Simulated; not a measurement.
# SiGe₂H (quartet): PBE, r2SCAN, PBE0, B3LYP, r2SCAN0 over vertical spin and charge gaps and displaced geometries, cc-pVDZ

How well do these functionals follow the top wave-function level for SiGe₂H (quartet) over vertical spin and charge gaps and displaced geometries?

The runs use an electronic-structure code, Gaussian basis; cc-pVDZ, all electrons in the functionals.

The runs, in order: PBE, r2SCAN, PBE0, B3LYP, r2SCAN0, at charge 0, quartet; charge 0, doublet; charge 0, sextet; charge 1, triplet; charge 1, quintet; displaced geometry v1; displaced geometry v2 (not every functional at every point).

28 further runs of the same task are left out: 19 that didn't finish, 9 set aside as unsound or not needed.

## Step 1: The system

The geometry is a PBE0/def2-TZVP stationary point (not a proven minimum). No spin-orbit coupling is included. The filled d shell of Ge may be among the frozen orbitals whatever the setting's name suggests; the logs give the count.

4 atoms, charge 0, spin multiplicity 4.

Atoms are counted from 1 here; the program's logs count them from 0.

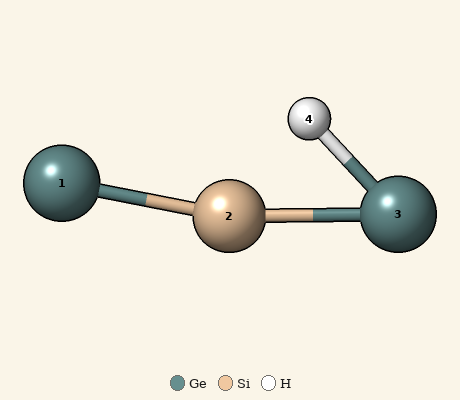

The geometry (germanium teal, silicon light orange, hydrogen white); atoms are numbered from 1 in the order of the file.

No dispersion term is added. B3LYP takes the VWN-RPA correlation.

The geometry shown and the zero of energy belong to the point charge 0, quartet. The yardstick, UCCSD(T), and other wave-function levels (R restricted, U unrestricted, valence and pair active spaces) come from earlier runs.

## Step 2: PBE, charge 0, quartet

File in.yaml:

```yaml
crystal:
  periodic: [false, false, false]
  atoms:
    - {symbol: Ge, position_ang: [-0.000016, -0.231006, 2.569331]}
    - {symbol: Si, position_ang: [0.000003, -0.477135, 0.238112]}
    - {symbol: Ge, position_ang: [-0.000017, -0.246797, -2.068221]}
    - {symbol: H, position_ang: [0.000031, 0.954938, -0.739221]}
basis:
  gaussian: {orbitals: cc-pVDZ}
magnetization: {spin_polarized: true, initial_magnetization: 3}
hamiltonian: {xc: {name: PBE}}
output: {orbitals: {seedname: orbitals}}
```

Started as:

```console
dft run in.yaml --threads 1 --pin off --events-out ev --progress --plain --max-ram 2393MiB
```

Log, shortened:

```text
Functional definition: PBE
  name "PBE"
  cite "Perdew, Burke & Ernzerhof, Phys. Rev. Lett. 77, 3865 (1996) doi:10.1103/PhysRevLett.77.3865"
  parent pbe
[...]
886 factors; integrals over basis functions are off by at most 1.3e-3 eV
[...]
mean field -120904.73158212 eV, -4443.1669334725 hartree, gradient 2.8e-5 eV, S^2 3.756765; 4 other end points of the search recorded, 0 dependent functions left out
reference -120904.73161518 eV, -4443.1669346874 hartree; 41, 38 occupied and 36, 39 virtual orbitals, 886 factors
Total energy: -120904.73161518 eV, -4443.1669346874 hartree
```

It took 9 s on 1 thread of Arm Neoverse V1, shared host.

From the report: ⟨S²⟩ of the determinant 3.757 (pure quartet: 3.75).

## Step 3: PBE, charge 0, doublet

in.yaml, as its differences from that of step 2:

```diff
@@ -9,3 +9,3 @@
   gaussian: {orbitals: cc-pVDZ}
-magnetization: {spin_polarized: true, initial_magnetization: 3}
+magnetization: {spin_polarized: true, initial_magnetization: 1}
 hamiltonian: {xc: {name: PBE}}
```

The command is unchanged.

Log, shortened:

```text
Functional definition: PBE
  name "PBE"
  cite "Perdew, Burke & Ernzerhof, Phys. Rev. Lett. 77, 3865 (1996) doi:10.1103/PhysRevLett.77.3865"
  parent pbe
[...]
886 factors; integrals over basis functions are off by at most 1.3e-3 eV
[...]
mean field -120905.54045514 eV, -4443.1966590075 hartree, gradient 2.7e-5 eV, S^2 0.799109; 8 other end points of the search recorded, 0 dependent functions left out
reference -120905.54048479 eV, -4443.1966600973 hartree; 40, 39 occupied and 37, 38 virtual orbitals, 886 factors
Total energy: -120905.54048479 eV, -4443.1966600973 hartree
```

It took 16 s on 1 thread of Arm Neoverse V1, shared host.

From the report: ⟨S²⟩ of the determinant 0.799 (pure doublet: 0.75).

From charge 0, quartet: -78.0 kJ/mol.

## Step 4: PBE, charge 0, sextet

in.yaml, as its differences from that of step 3:

```diff
@@ -9,3 +9,3 @@
   gaussian: {orbitals: cc-pVDZ}
-magnetization: {spin_polarized: true, initial_magnetization: 1}
+magnetization: {spin_polarized: true, initial_magnetization: 5}
 hamiltonian: {xc: {name: PBE}}
```

Launched as before.

Log, shortened:

```text
Functional definition: PBE
  name "PBE"
  cite "Perdew, Burke & Ernzerhof, Phys. Rev. Lett. 77, 3865 (1996) doi:10.1103/PhysRevLett.77.3865"
  parent pbe
[...]
886 factors; integrals over basis functions are off by at most 1.3e-3 eV
[...]
mean field -120901.97653453 eV, -4443.0656873408 hartree, gradient 9.8e-6 eV, S^2 8.754159; 6 other end points of the search recorded, 0 dependent functions left out
reference -120901.97657053 eV, -4443.0656886639 hartree; 42, 37 occupied and 35, 40 virtual orbitals, 886 factors
Total energy: -120901.97657053 eV, -4443.0656886639 hartree
```

Wall time 11 s (1 thread of Arm Neoverse V1, shared host).

From the report: ⟨S²⟩ of the determinant 8.754 (pure sextet: 8.75).

From charge 0, quartet: +265.8 kJ/mol.

## Step 5: PBE, charge 1, triplet

in.yaml, as its differences from that of step 4:

```diff
@@ -9,3 +9,4 @@
   gaussian: {orbitals: cc-pVDZ}
-magnetization: {spin_polarized: true, initial_magnetization: 5}
+total_charge: 1
+magnetization: {spin_polarized: true, initial_magnetization: 2}
 hamiltonian: {xc: {name: PBE}}
```

The command is unchanged.

Log, shortened:

```text
Functional definition: PBE
  name "PBE"
  cite "Perdew, Burke & Ernzerhof, Phys. Rev. Lett. 77, 3865 (1996) doi:10.1103/PhysRevLett.77.3865"
  parent pbe
[...]
886 factors; integrals over basis functions are off by at most 1.3e-3 eV
[...]
mean field -120897.77386218 eV, -4442.9112419809 hartree, gradient 2.3e-6 eV, S^2 2.004709; 8 other end points of the search recorded, 0 dependent functions left out
reference -120897.77389638 eV, -4442.9112432374 hartree; 40, 38 occupied and 37, 39 virtual orbitals, 886 factors
Total energy: -120897.77389638 eV, -4442.9112432374 hartree
```

Wall time 14 s (1 thread of Arm Neoverse V1, shared host).

From the report: ⟨S²⟩ of the determinant 2.005 (pure triplet: 2.00).

From charge 0, quartet: +671.3 kJ/mol.

## Step 6: PBE, charge 1, quintet

in.yaml, as its differences from that of step 5:

```diff
@@ -10,3 +10,3 @@
 total_charge: 1
-magnetization: {spin_polarized: true, initial_magnetization: 2}
+magnetization: {spin_polarized: true, initial_magnetization: 4}
 hamiltonian: {xc: {name: PBE}}
```

The command is unchanged.

Log, shortened:

```text
Functional definition: PBE
  name "PBE"
  cite "Perdew, Burke & Ernzerhof, Phys. Rev. Lett. 77, 3865 (1996) doi:10.1103/PhysRevLett.77.3865"
  parent pbe
[...]
886 factors; integrals over basis functions are off by at most 1.3e-3 eV
[...]
mean field -120896.66657331 eV, -4442.8705498652 hartree, gradient 4.8e-5 eV, S^2 6.003342; 0 other end points of the search recorded, 0 dependent functions left out
reference -120896.66660904 eV, -4442.8705511783 hartree; 41, 37 occupied and 36, 40 virtual orbitals, 886 factors
Total energy: -120896.66660904 eV, -4442.8705511783 hartree
```

It took 4.2 s on 1 thread of Arm Neoverse V1, shared host.

From the report: ⟨S²⟩ of the determinant 6.003 (pure quintet: 6.00).

From charge 0, quartet: +778.2 kJ/mol.

## Step 7: PBE, displaced geometry v1

File in.yaml:

```yaml
crystal:
  periodic: [false, false, false]
  atoms:
    - {symbol: Ge, position_ang: [0.002321, -0.232851, 2.591552]}
    - {symbol: Si, position_ang: [0.001507, -0.495122, 0.249179]}
    - {symbol: Ge, position_ang: [0.049451, -0.205474, -2.099767]}
    - {symbol: H, position_ang: [-0.053278, 0.933447, -0.740964]}
basis:
  gaussian: {orbitals: cc-pVDZ}
magnetization: {spin_polarized: true, initial_magnetization: 3}
hamiltonian: {xc: {name: PBE}}
output: {orbitals: {seedname: orbitals}}
```

Same command.

Log, shortened:

```text
Functional definition: PBE
  name "PBE"
  cite "Perdew, Burke & Ernzerhof, Phys. Rev. Lett. 77, 3865 (1996) doi:10.1103/PhysRevLett.77.3865"
  parent pbe
[...]
886 factors; integrals over basis functions are off by at most 1.3e-3 eV
[...]
mean field -120904.74739064 eV, -4443.1675144249 hartree, gradient 9.5e-6 eV, S^2 3.756767; 4 other end points of the search recorded, 0 dependent functions left out
reference -120904.74742379 eV, -4443.1675156430 hartree; 41, 38 occupied and 36, 39 virtual orbitals, 886 factors
Total energy: -120904.74742379 eV, -4443.1675156430 hartree
```

Run time: 8.5 s. Hardware: 1 thread of Arm Neoverse V1, shared host.

From the report: ⟨S²⟩ of the determinant 3.757 (pure quartet: 3.75).

From charge 0, quartet: -1.5 kJ/mol.

## Step 8: PBE, displaced geometry v2

File in.yaml:

```yaml
crystal:
  periodic: [false, false, false]
  atoms:
    - {symbol: Ge, position_ang: [0.064552, -0.207257, 2.560172]}
    - {symbol: Si, position_ang: [-0.100303, -0.445012, 0.240547]}
    - {symbol: Ge, position_ang: [-0.023703, -0.247098, -2.073966]}
    - {symbol: H, position_ang: [0.059454, 0.899367, -0.726752]}
basis:
  gaussian: {orbitals: cc-pVDZ}
magnetization: {spin_polarized: true, initial_magnetization: 3}
hamiltonian: {xc: {name: PBE}}
output: {orbitals: {seedname: orbitals}}
```

The command is unchanged.

Log, shortened:

```text
Functional definition: PBE
  name "PBE"
  cite "Perdew, Burke & Ernzerhof, Phys. Rev. Lett. 77, 3865 (1996) doi:10.1103/PhysRevLett.77.3865"
  parent pbe
[...]
886 factors; integrals over basis functions are off by at most 1.3e-3 eV
[...]
mean field -120904.69760357 eV, -4443.1656847837 hartree, gradient 7.0e-6 eV, S^2 3.756933; 5 other end points of the search recorded, 0 dependent functions left out
reference -120904.69763671 eV, -4443.1656860015 hartree; 41, 38 occupied and 36, 39 virtual orbitals, 886 factors
Total energy: -120904.69763671 eV, -4443.1656860015 hartree
```

Wall time 9.5 s (1 thread of Arm Neoverse V1, shared host).

From the report: ⟨S²⟩ of the determinant 3.757 (pure quartet: 3.75).

From charge 0, quartet: +3.3 kJ/mol.

## Step 9: r2SCAN, charge 0, quartet

File in.yaml:

```yaml
crystal:
  periodic: [false, false, false]
  atoms:
    - {symbol: Ge, position_ang: [-0.000016, -0.231006, 2.569331]}
    - {symbol: Si, position_ang: [0.000003, -0.477135, 0.238112]}
    - {symbol: Ge, position_ang: [-0.000017, -0.246797, -2.068221]}
    - {symbol: H, position_ang: [0.000031, 0.954938, -0.739221]}
basis:
  gaussian: {orbitals: cc-pVDZ}
magnetization: {spin_polarized: true, initial_magnetization: 3}
hamiltonian: {xc: {name: r2SCAN}}
output: {forces: true}
```

The command is unchanged.

Log:

```text
Functional definition: r2SCAN
  name "r2SCAN"
  cite "Furness, Kaplan, Ning, Perdew & Sun, J. Phys. Chem. Lett. 11, 8208 (2020) doi:10.1021/acs.jpclett.0c02405"
  cite "Furness, Kaplan, Ning, Perdew & Sun, J. Phys. Chem. Lett. 11, 9248 (2020) doi:10.1021/acs.jpclett.0c03077"
  parent r2scan
  parameter k0 = 0.174
  parameter k1 = 0.065
  parameter a1 = 4.9479
  exchange = r2scan_x(k0 = k0, k1 = k1, a1 = a1)
  correlation = r2scan_c
886 factors; integrals over basis functions are off by at most 1.3e-3 eV
mean field evaluation 1: about -120923.7642 eV, gradient 7.6e0 eV
mean field evaluation 2: about -120923.5452 eV, gradient 9.1e0 eV
mean field evaluation 4: about -120924.2995 eV, gradient 1.2e0 eV
mean field evaluation 8: about -120924.3183 eV, gradient 8.1e-2 eV
mean field evaluation 16: about -120924.3183 eV, gradient 7.3e-5 eV
mean field evaluation 32: about -120923.7759 eV, gradient 4.9e-2 eV
mean field -120924.31832819 eV, -4443.8867331142 hartree, gradient 1.2e-5 eV, S^2 3.766488; 4 other end points of the search recorded, 0 dependent functions left out
the calculation of the forces begins
reference -120924.31833938 eV, -4443.8867335255 hartree; 41, 38 occupied and 36, 39 virtual orbitals, 886 factors
Total energy: -120924.31833938 eV, -4443.8867335255 hartree
Atom 0 at    -0.000016    -0.231006     2.569331 Å, force     0.000007     0.026344     0.155888 eV/Å
Atom 1 at     0.000003    -0.477135     0.238112 Å, force    -0.000012    -0.114176     0.135039 eV/Å
Atom 2 at    -0.000017    -0.246797    -2.068221 Å, force     0.000007     0.031685    -0.259394 eV/Å
Atom 3 at     0.000031     0.954938    -0.739221 Å, force    -0.000002     0.056147    -0.031533 eV/Å
Dipole moment:     0.000002    -0.022817    -0.179041 e Å
```

Run time: 28 s. Hardware: 1 thread of Arm Neoverse V1, shared host.

From the report: ⟨S²⟩ of the determinant 3.766 (pure quartet: 3.75).

## Step 10: r2SCAN, charge 0, doublet

in.yaml, as its differences from that of step 9:

```diff
@@ -9,4 +9,3 @@
   gaussian: {orbitals: cc-pVDZ}
-magnetization: {spin_polarized: true, initial_magnetization: 3}
+magnetization: {spin_polarized: true, initial_magnetization: 1}
 hamiltonian: {xc: {name: r2SCAN}}
-output: {forces: true}
```

The command is unchanged.

Log, shortened:

```text
Functional definition: r2SCAN
  name "r2SCAN"
  cite "Furness, Kaplan, Ning, Perdew & Sun, J. Phys. Chem. Lett. 11, 8208 (2020) doi:10.1021/acs.jpclett.0c02405"
  cite "Furness, Kaplan, Ning, Perdew & Sun, J. Phys. Chem. Lett. 11, 9248 (2020) doi:10.1021/acs.jpclett.0c03077"
  parent r2scan
[...]
886 factors; integrals over basis functions are off by at most 1.3e-3 eV
[...]
mean field -120924.96470899 eV, -4443.9104871704 hartree, gradient 2.7e-5 eV, S^2 0.987766; 7 other end points of the search recorded, 0 dependent functions left out
reference -120924.96471985 eV, -4443.9104875695 hartree; 40, 39 occupied and 37, 38 virtual orbitals, 886 factors
Total energy: -120924.96471985 eV, -4443.9104875695 hartree
```

Run time: 38 s. Hardware: 1 thread of Arm Neoverse V1, shared host.

From the report: ⟨S²⟩ of the determinant 0.988 (pure doublet: 0.75).

From charge 0, quartet: -62.4 kJ/mol.

## Step 11: r2SCAN, charge 0, sextet

in.yaml, as its differences from that of step 10:

```diff
@@ -9,3 +9,4 @@
   gaussian: {orbitals: cc-pVDZ}
-magnetization: {spin_polarized: true, initial_magnetization: 1}
+magnetization: {spin_polarized: true, initial_magnetization: 5}
 hamiltonian: {xc: {name: r2SCAN}}
+output: {forces: true}
```

Same command.

Log:

```text
Functional definition: r2SCAN
  name "r2SCAN"
  cite "Furness, Kaplan, Ning, Perdew & Sun, J. Phys. Chem. Lett. 11, 8208 (2020) doi:10.1021/acs.jpclett.0c02405"
  cite "Furness, Kaplan, Ning, Perdew & Sun, J. Phys. Chem. Lett. 11, 9248 (2020) doi:10.1021/acs.jpclett.0c03077"
  parent r2scan
  parameter k0 = 0.174
  parameter k1 = 0.065
  parameter a1 = 4.9479
  exchange = r2scan_x(k0 = k0, k1 = k1, a1 = a1)
  correlation = r2scan_c
886 factors; integrals over basis functions are off by at most 1.3e-3 eV
mean field evaluation 1: about -120921.0323 eV, gradient 7.1e0 eV
mean field evaluation 2: about -120920.6270 eV, gradient 9.3e0 eV
mean field evaluation 4: about -120921.4541 eV, gradient 2.5e0 eV
mean field evaluation 8: about -120921.5326 eV, gradient 8.0e-2 eV
mean field evaluation 16: about -120921.5327 eV, gradient 1.7e-4 eV
mean field evaluation 32: about -120921.5335 eV, gradient 5.1e-3 eV
mean field evaluation 64: about -120921.5335 eV, gradient 2.7e-6 eV
mean field -120921.53354108 eV, -4443.7843940753 hartree, gradient 3.0e-8 eV, S^2 8.759214; 6 other end points of the search recorded, 0 dependent functions left out
the calculation of the forces begins
reference -120921.53355264 eV, -4443.7843945002 hartree; 42, 37 occupied and 35, 40 virtual orbitals, 886 factors
Total energy: -120921.53355264 eV, -4443.7843945002 hartree
Atom 0 at    -0.000016    -0.231006     2.569331 Å, force    -0.158975     0.490099     1.088346 eV/Å
Atom 1 at     0.000003    -0.477135     0.238112 Å, force     0.286808    -0.717890     0.455780 eV/Å
Atom 2 at    -0.000017    -0.246797    -2.068221 Å, force    -0.184879     0.332125    -2.015364 eV/Å
Atom 3 at     0.000031     0.954938    -0.739221 Å, force     0.057046    -0.104334     0.471238 eV/Å
Dipole moment:     0.005855     0.034041    -0.062097 e Å
```

Run time: 95 s. Hardware: 1 thread of Arm Neoverse V1, shared host.

From the report: ⟨S²⟩ of the determinant 8.759 (pure sextet: 8.75).

From charge 0, quartet: +268.7 kJ/mol.

## Step 12: r2SCAN, charge 1, triplet

in.yaml, as its differences from that of step 11:

```diff
@@ -9,3 +9,4 @@
   gaussian: {orbitals: cc-pVDZ}
-magnetization: {spin_polarized: true, initial_magnetization: 5}
+total_charge: 1
+magnetization: {spin_polarized: true, initial_magnetization: 2}
 hamiltonian: {xc: {name: r2SCAN}}
```

Launched as before.

Log:

```text
Functional definition: r2SCAN
  name "r2SCAN"
  cite "Furness, Kaplan, Ning, Perdew & Sun, J. Phys. Chem. Lett. 11, 8208 (2020) doi:10.1021/acs.jpclett.0c02405"
  cite "Furness, Kaplan, Ning, Perdew & Sun, J. Phys. Chem. Lett. 11, 9248 (2020) doi:10.1021/acs.jpclett.0c03077"
  parent r2scan
  parameter k0 = 0.174
  parameter k1 = 0.065
  parameter a1 = 4.9479
  exchange = r2scan_x(k0 = k0, k1 = k1, a1 = a1)
  correlation = r2scan_c
886 factors; integrals over basis functions are off by at most 1.3e-3 eV
mean field evaluation 1: about -120914.4491 eV, gradient 1.7e1 eV
mean field evaluation 2: about -120905.6055 eV, gradient 3.3e1 eV
mean field evaluation 4: about -120916.7302 eV, gradient 5.7e0 eV
mean field evaluation 8: about -120917.1050 eV, gradient 1.4e-1 eV
mean field evaluation 16: about -120917.1053 eV, gradient 8.0e-5 eV
mean field evaluation 32: about -120917.0921 eV, gradient 4.1e-1 eV
mean field evaluation 64: about -120916.6461 eV, gradient 2.2e-1 eV
mean field -120917.10527542 eV, -4443.6216583140 hartree, gradient 1.8e-6 eV, S^2 2.011227; 9 other end points of the search recorded, 0 dependent functions left out
the calculation of the forces begins
reference -120917.10528726 eV, -4443.6216587491 hartree; 40, 38 occupied and 37, 39 virtual orbitals, 886 factors
Total energy: -120917.10528726 eV, -4443.6216587491 hartree
Atom 0 at    -0.000016    -0.231006     2.569331 Å, force    -0.000004     0.121470     0.823943 eV/Å
Atom 1 at     0.000003    -0.477135     0.238112 Å, force     0.000004    -0.306773    -0.396174 eV/Å
Atom 2 at    -0.000017    -0.246797    -2.068221 Å, force    -0.000001     0.038584    -0.383273 eV/Å
Atom 3 at     0.000031     0.954938    -0.739221 Å, force     0.000002     0.146719    -0.044496 eV/Å
Dipole moment:     0.000002    -0.003316    -0.113271 e Å
```

Run time: 34 s. Hardware: 1 thread of Arm Neoverse V1, shared host.

From the report: ⟨S²⟩ of the determinant 2.011 (pure triplet: 2.00).

From charge 0, quartet: +696.0 kJ/mol.

## Step 13: r2SCAN, charge 1, quintet

in.yaml, as its differences from that of step 12:

```diff
@@ -10,3 +10,3 @@
 total_charge: 1
-magnetization: {spin_polarized: true, initial_magnetization: 2}
+magnetization: {spin_polarized: true, initial_magnetization: 4}
 hamiltonian: {xc: {name: r2SCAN}}
```

The command is unchanged.

Log:

```text
Functional definition: r2SCAN
  name "r2SCAN"
  cite "Furness, Kaplan, Ning, Perdew & Sun, J. Phys. Chem. Lett. 11, 8208 (2020) doi:10.1021/acs.jpclett.0c02405"
  cite "Furness, Kaplan, Ning, Perdew & Sun, J. Phys. Chem. Lett. 11, 9248 (2020) doi:10.1021/acs.jpclett.0c03077"
  parent r2scan
  parameter k0 = 0.174
  parameter k1 = 0.065
  parameter a1 = 4.9479
  exchange = r2scan_x(k0 = k0, k1 = k1, a1 = a1)
  correlation = r2scan_c
886 factors; integrals over basis functions are off by at most 1.3e-3 eV
mean field evaluation 1: about -120913.5453 eV, gradient 1.6e1 eV
mean field evaluation 2: about -120906.2423 eV, gradient 3.0e1 eV
mean field evaluation 4: about -120915.4828 eV, gradient 7.0e0 eV
mean field evaluation 8: about -120916.0856 eV, gradient 1.4e-1 eV
mean field evaluation 16: about -120916.0858 eV, gradient 1.6e-4 eV
mean field -120916.08584602 eV, -4443.5841949747 hartree, gradient 6.5e-5 eV, S^2 6.008726; 0 other end points of the search recorded, 0 dependent functions left out
the calculation of the forces begins
reference -120916.08585829 eV, -4443.5841954253 hartree; 41, 37 occupied and 36, 40 virtual orbitals, 886 factors
Total energy: -120916.08585829 eV, -4443.5841954253 hartree
Atom 0 at    -0.000016    -0.231006     2.569331 Å, force     0.000005    -0.002808     0.114879 eV/Å
Atom 1 at     0.000003    -0.477135     0.238112 Å, force    -0.000005     0.001189     0.428188 eV/Å
Atom 2 at    -0.000017    -0.246797    -2.068221 Å, force     0.000001     0.009372    -0.606501 eV/Å
Atom 3 at     0.000031     0.954938    -0.739221 Å, force    -0.000001    -0.007752     0.063433 eV/Å
Dipole moment:     0.000001     0.035640    -0.121561 e Å
```

Wall time 12 s (1 thread of Arm Neoverse V1, shared host).

From the report: ⟨S²⟩ of the determinant 6.009 (pure quintet: 6.00).

From charge 0, quartet: +794.3 kJ/mol.

## Step 14: r2SCAN, displaced geometry v1

File in.yaml:

```yaml
crystal:
  periodic: [false, false, false]
  atoms:
    - {symbol: Ge, position_ang: [0.002321, -0.232851, 2.591552]}
    - {symbol: Si, position_ang: [0.001507, -0.495122, 0.249179]}
    - {symbol: Ge, position_ang: [0.049451, -0.205474, -2.099767]}
    - {symbol: H, position_ang: [-0.053278, 0.933447, -0.740964]}
basis:
  gaussian: {orbitals: cc-pVDZ}
magnetization: {spin_polarized: true, initial_magnetization: 3}
hamiltonian: {xc: {name: r2SCAN}}
```

Launched as before.

Log, shortened:

```text
Functional definition: r2SCAN
  name "r2SCAN"
  cite "Furness, Kaplan, Ning, Perdew & Sun, J. Phys. Chem. Lett. 11, 8208 (2020) doi:10.1021/acs.jpclett.0c02405"
  cite "Furness, Kaplan, Ning, Perdew & Sun, J. Phys. Chem. Lett. 11, 9248 (2020) doi:10.1021/acs.jpclett.0c03077"
  parent r2scan
[...]
886 factors; integrals over basis functions are off by at most 1.3e-3 eV
[...]
mean field -120924.31756083 eV, -4443.8867049140 hartree, gradient 2.1e-5 eV, S^2 3.766727; 3 other end points of the search recorded, 0 dependent functions left out
reference -120924.31757205 eV, -4443.8867053263 hartree; 41, 38 occupied and 36, 39 virtual orbitals, 886 factors
Total energy: -120924.31757205 eV, -4443.8867053263 hartree
```

It took 17 s on 1 thread of Arm Neoverse V1, shared host.

From the report: ⟨S²⟩ of the determinant 3.767 (pure quartet: 3.75).

From charge 0, quartet: +0.1 kJ/mol.

(Continued in part 2 of 3.)
